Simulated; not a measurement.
## Sn$_{3}$Bi: single-point calculation

Sn$_{3}$Bi (P1, 4 atoms in the cell), computed with DFT r2SCAN, scalar-relativistic, plane waves, PAW, no spin polarisation.

The structure derives from a Materials Project entry. It belongs to a series of runs on one base structure; here: all atoms moved at random, sigma 0.25 A a component. Figures and captions count atoms from 1; the log counts them from 0 in places.

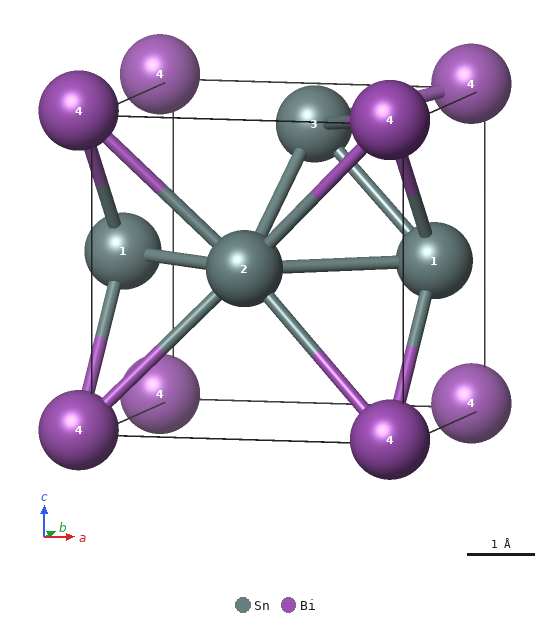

**Figure 1.** The structure as given in the input (ball-and-stick view of the cell of the calculation, seen slightly off an axis; atoms are numbered from 1 in the order of the input).

Input file:
```yaml
crystal:
  lattice:
    - [4.8493661526, 0.0, 0.0]
    - [0.0, 4.8493661526, 0.0]
    - [0.0, 0.0, 4.8493661526]
  atoms:
    - { symbol: Sn, position: [-0.0013322337, 0.3866323452, 0.5311715919] }
    - { symbol: Sn, position: [0.4659840289, 0.0909300528, 0.5239203854] }
    - { symbol: Sn, position: [0.5807330343, 0.5121359332, -0.0675960466] }
    - { symbol: Bi, position: [-0.0453848295, 0.0103016688, 0.0125040693] }
basis:
  ecutwfc: 500
kpoints:
  mp_grid: { grid: [8, 8, 8] }
hamiltonian:
  xc: r2scan
scf:
  occupations: { method: gaussian, width: 0.15 }
output:
  forces: true
  stress: true
  eigenvalues: true
  write_density: true
  write_potential: true
  elf: true
  volumetric_format: npy
```

Run as:
```bash
dft run input.yaml --threads 2 --pin off --max-ram 5120MiB --backend cpu --events-out ev --progress --plain --runs-dir out
```

What the program printed:
```
Engine: dft, x86_64-unknown-linux-gnu
Pseudopotentials: kind: paw
Pseudopotential: Sn, paw, valence charge 14, recommended cutoff 500 eV (meta_gga), Sn.paw
Pseudopotential: Bi, paw, valence charge 15, recommended cutoff 500 eV (meta_gga), Bi.paw
Functional definition: r2SCAN
  parameter k0 = 0.174
  parameter k1 = 0.065
  parameter a1 = 4.9479
  exchange = r2scan_x(k0 = k0, k1 = k1, a1 = a1)
  correlation = r2scan_c
Crystal: 4 atoms, lattice volume = 114.039 Å³
Basis set: ecut = 500 eV, 2945 PW (Γ), exchange–correlation on 144×144×144 points (64 copies of the dense FFT grid, shifted against one another)
Bands: 35, of which v1, the nominal top of the filled ones, is band 29 counted from 1 (28 counted from 0)
Symmetry: 1 space group operations
Space group: P1 (ITA 1), of the structure as read, at distance tolerance 4.8e-5 Å
k-points: 260 of 512 (time reversal used)
Non-local potential: Sn, projectors of the file, l = 0: 2, l = 1: 2, l = 2: 2, l = 3: 2
Non-local potential: Bi, projectors of the file, l = 0: 2, l = 1: 2, l = 2: 2, l = 3: 2
PAW form: soft (Blöchl's): semilocal exchange-correlation on the pseudo side does not see the compensation charge
PAW frozen core: Sn, regenerated for the run's functional (the file was generated under x = pbe(κ = 0.804, μ = 0.2195149727645171), c = pbe(β = 0.06672455060314922))
PAW frozen core: Bi, regenerated for the run's functional (the file was generated under x = pbe(κ = 0.804, μ = 0.2195149727645171), c = pbe(β = 0.06672455060314922))
PAW one-centre angular grid: Sn, 590 points (default); XC on 249 of its mesh's 2787 points in the sphere
PAW one-centre angular grid: Bi, 590 points (default); XC on 160 Gauss nodes
Initial density: superposition of atomic densities (neutral atoms: chi_scale 0, normalization atom), corrected by the library's trained network
Initial wavefunctions: pseudopotential atomic-orbital guess
Functional: x = r2scan, c = r2scan; τ floored in thin density (d = 2e-4 eV/Å³)
SCF iter   1: F=—  HF=-30525.078240 eV  |F-HF|=—  |Δ(HF+E_count)|=         —  Δρ=4.69e-3  dr2=1.90e-2  dr2_τ=5.80e-3  ethr=1.77e-3  ⟨swp⟩=7.3  Hψ=39774  notcnv=0
preconditioner: auto → Kerker (q_TF=auto, 2.430 Å⁻¹)  [metal: Δε(μ)=0.005 eV  Ē_g=20.515 eV  σ=0.150 eV  W_gap=0.02  n_scr=26 (ndim 8)  ℏωp=26.3 eV  f_vac=0.000  D(μ)=2.32/eV (n_scr^D=18)]
SCF iter   2: F=—  HF=-30525.110533 eV  |F-HF|=—  |Δ(HF+E_count)|=   3.23e-2  Δρ=2.71e-3  dr2=7.42e-3  dr2_τ=8.53e-5  ethr=3.33e-5  ⟨swp⟩=3.0  Hψ=18873  notcnv=0  defer=1
SCF iter   3: F=—  HF=-30525.112263 eV  |F-HF|=—  |Δ(HF+E_count)|=   1.73e-3  Δρ=5.73e-4  dr2=5.56e-4  dr2_τ=9.19e-6  ethr=1.30e-5  ⟨swp⟩=3.0  Hψ=16406  notcnv=0  defer=1
SCF iter   4: F=—  HF=-30525.112493 eV  |F-HF|=—  |Δ(HF+E_count)|=   2.30e-4  Δρ=2.08e-4  dr2=6.39e-5  dr2_τ=6.57e-7  ethr=9.75e-7  ⟨swp⟩=3.0  Hψ=15484  notcnv=0  defer=1
SCF iter   5: F=—  HF=-30525.112522 eV  |F-HF|=—  |Δ(HF+E_count)|=   2.86e-5  Δρ=5.34e-5  dr2=5.44e-6  dr2_τ=6.85e-8  ethr=1.12e-7  ⟨swp⟩=2.0  Hψ=11292  notcnv=0  defer=1
SCF iter   6: F=—  HF=-30525.112525 eV  |F-HF|=—  |Δ(HF+E_count)|=   3.02e-6  Δρ=1.95e-5  dr2=5.24e-7  dr2_τ=1.41e-8  ethr=9.55e-9  ⟨swp⟩=2.7  Hψ=15895  notcnv=0  defer=1
SCF iter   7: F=-30525.112525 eV  HF=-30525.112525 eV  |F-HF|=3.45e-8  |Δ(HF+E_count)|=   3.79e-7  Δρ=6.00e-6  dr2=6.72e-8  dr2_τ=7.31e-10  ethr=1.75e-10  ⟨swp⟩=15.8  Hψ=77025  notcnv=0
SCF 1 converged in 7 iterations: F = -30525.112525 eV  dr2 = 6.72e-8
  greatest PAW one-centre occupation: 0.991 electrons in one spin orbital (limit 2), on the Sn atom at site 1 (counted from 0), in its partial waves of l = 2
```

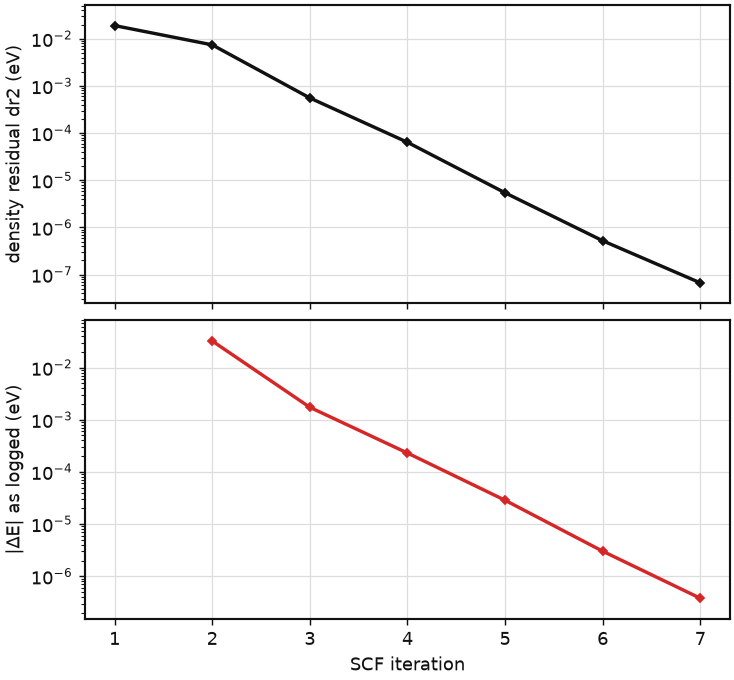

**Figure 2.** Convergence of the self-consistent field: density residual dr2 and size of the energy change against the SCF iteration. The residual falls at every step.

```
SCF converged after 7 iterations
Free energy (F): -30525.112525 eV
Harris-Foulkes:  -30525.112525 eV  (|F-HF|=3.45e-8)
Internal energy: -30525.086501 eV  (E = F + TS)
E sigma→0 (E₀):  -30525.099513 eV
Entropy (-TS):   -0.026024 eV (-6.506 meV/atom)
Fermi energy:    10.879587 eV
--- Per-component energies (eV) ---
  E_band       = -380.178735
  E_kinetic    = 865.863537
  E_local      = -4297.676599  (includes V_loc(G=0)·N_el)
  E_nonlocal   = 462.291517
  E_hartree    = 2206.945726
  E_xc         = -1268.549065
  E_vxc        = -475.107862  (∫ρ·V_xc dr)
  E_paw        = -23162.397592  (= ΣΔE_a)
  E_vpaw       = -1380.701650  (= ΣTr[D̂ρ^β])
  E_aug_tail   = -0.000286  (compensation charges beyond the density's cutoff)
  E_vtau       = 31.255554  (kinetic-family band-sum trace: ∫τ·v_τ [+ j·A + Jᵃ·Aᵃ] dr)
  E_ewald      = -5334.645246
  E_core_change = 3.081507  (= ΣΔE_core)
  E_smearing   = -0.026024  (= −TS)
  E_closure    = -0.000000  (closes the sum)
  Σ components = -30525.112525   (vs F -30525.112525, Δ=0.00e0)
--- Forces (eV/Å), atoms counted from 1 ---
  atom   1  Sn    -0.39428782     1.76841546    -0.79254263
  atom   2  Sn     0.60232952    -1.81028251    -0.59985849
  atom   3  Sn    -0.79946241     0.83195037     0.83628578
  atom   4  Bi     0.59138546    -0.79010598     0.55614925
  max |Σ_I F_I| component: 3.52e-5 eV/Å
--- Stress (GPa, compression-positive) ---
       10.964983      -1.449193      -0.209879
       -1.449193       8.319742       1.907656
       -0.209879       1.907656       7.169160
  P = ⅓ Tr σ = 8.8180 GPa (88.180 kbar)
--- Band table (eV; the first three rows and the last of 260) ---
  k-point 0: bands = ["-12.9768", "-12.9524", "-12.9342", "-12.9244", "-12.9176", "-11.7895", "-11.6978", "-11.6531", "-11.5990", "-11.5729", "-11.4942", "-11.4887", "-11.4457", "-11.4295", "-11.4018", "-11.3749", "-11.3589", "-11.3076", "-11.2777", "-11.2333", "-2.4974", "2.3763", "4.5963", "5.9323", "6.6592", "6.9143", "7.7158", "11.3918", "11.7892", "12.5619", "12.6678", "12.8437", "13.4463", "14.8156", "15.8836"]
  k-point 1: bands = ["-12.9759", "-12.9514", "-12.9340", "-12.9234", "-12.9170", "-11.7892", "-11.6964", "-11.6506", "-11.5986", "-11.5717", "-11.4985", "-11.4884", "-11.4445", "-11.4309", "-11.4006", "-11.3761", "-11.3594", "-11.3109", "-11.2791", "-11.2338", "-2.4074", "2.0978", "4.4937", "5.9930", "6.5979", "7.0583", "8.4143", "10.8611", "11.4254", "11.8785", "12.3505", "13.2728", "13.5350", "15.1488", "15.9185"]
  k-point 2: bands = ["-12.9736", "-12.9492", "-12.9335", "-12.9212", "-12.9156", "-11.7884", "-11.6925", "-11.6445", "-11.5980", "-11.5687", "-11.5074", "-11.4893", "-11.4402", "-11.4343", "-11.3983", "-11.3804", "-11.3595", "-11.3196", "-11.2824", "-11.2350", "-2.1517", "1.4036", "4.4370", "6.1520", "6.7937", "7.3120", "9.6594", "10.0403", "10.7198", "11.0339", "11.5931", "13.6581", "13.8728", "15.4285", "16.1251"]
  k-point 259: bands = ["-12.9704", "-12.9473", "-12.9309", "-12.9222", "-12.9082", "-11.8246", "-11.6957", "-11.6447", "-11.6085", "-11.5829", "-11.5022", "-11.4744", "-11.4346", "-11.4286", "-11.4146", "-11.3982", "-11.3639", "-11.2956", "-11.2710", "-11.2038", "-0.5826", "2.1496", "2.4022", "3.7088", "5.8015", "6.2988", "6.7405", "7.6109", "14.9651", "15.4730", "15.6782", "16.2089", "16.2572", "16.8418", "17.3104"]
```

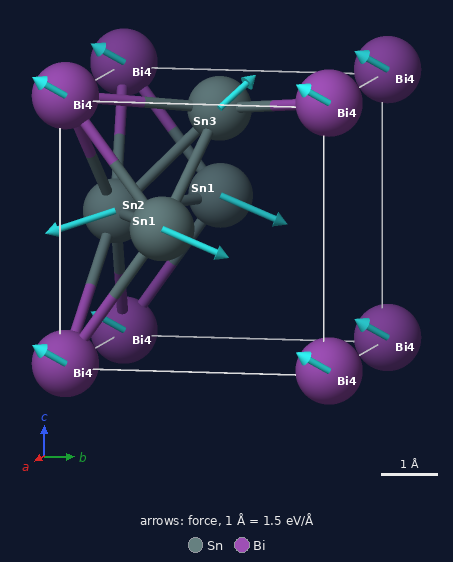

**Figure 3.** Forces on the atoms as teal arrows (ball-and-stick view of the cell of the calculation, seen slightly off an axis; atoms are numbered from 1 in the order of the input). The largest act on Sn2 (2.00 eV/Å); Sn1 (1.98 eV/Å); Sn3 (1.43 eV/Å); Bi4 (1.13 eV/Å). The geometry is not a stationary point of this energy.

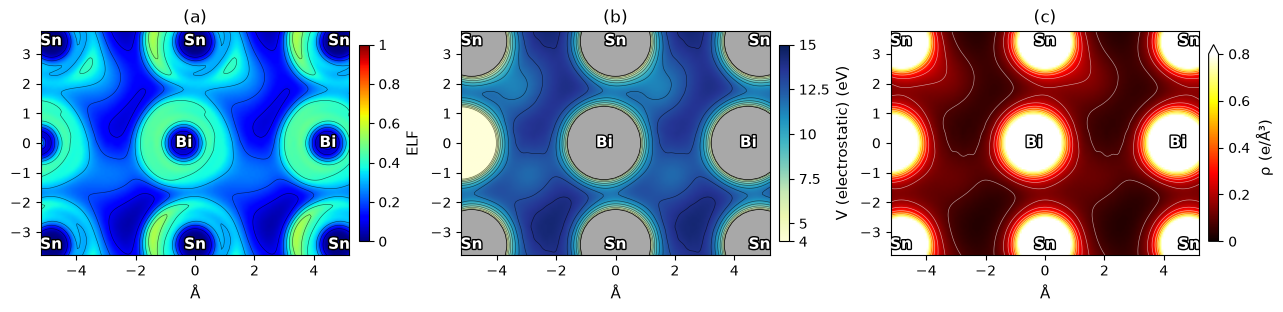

**Figure 4.** (a) ELF; (b) electrostatic potential (local pseudopotential plus Hartree) felt by an electron; (c) valence charge density (pseudo) on the (101) plane of the conventional cell. Grey discs, where drawn, cover atomic cores. Away from the nuclei the density in this plane falls to 0.03 e/Å³ at its lowest. Outside the cores the potential energy rises away from the atoms and is highest about 2.3 Å from the nearest atoms; outside the discs it spans about 10 eV, and its zero is arbitrary. Core electrons are frozen (PAW), so the fields are smoothed inside the atomic spheres.

Results in brief:

```json
{"quantity": "outcome", "value": "converged"}
{"quantity": "space group (tolerance 0.01 Å)", "value": "P1 (1)"}
{"quantity": "electrons treated", "value": "57"}
{"quantity": "free energy", "value": "−30525.1125 eV"}
{"quantity": "Fermi energy", "value": "10.880 eV"}
{"quantity": "gap on the k-point mesh", "value": "none (metallic)"}
{"quantity": "pressure", "value": "8.82 GPa"}
{"quantity": "largest force (length of the vector)", "value": "2.000 eV/Å"}
{"quantity": "hardware", "value": "2 threads of Intel Xeon (Granite Rapids), 192 GiB of memory available, shared host"}
{"quantity": "wall time", "value": "57 s (CPU time 1.9 min)"}
{"quantity": "peak memory", "value": "1.2 GiB"}
```

Spin–orbit coupling is left out, which matters for Bi. The cell is under a pressure of 8.8 GPa at this level, so it is not at its equilibrium volume.
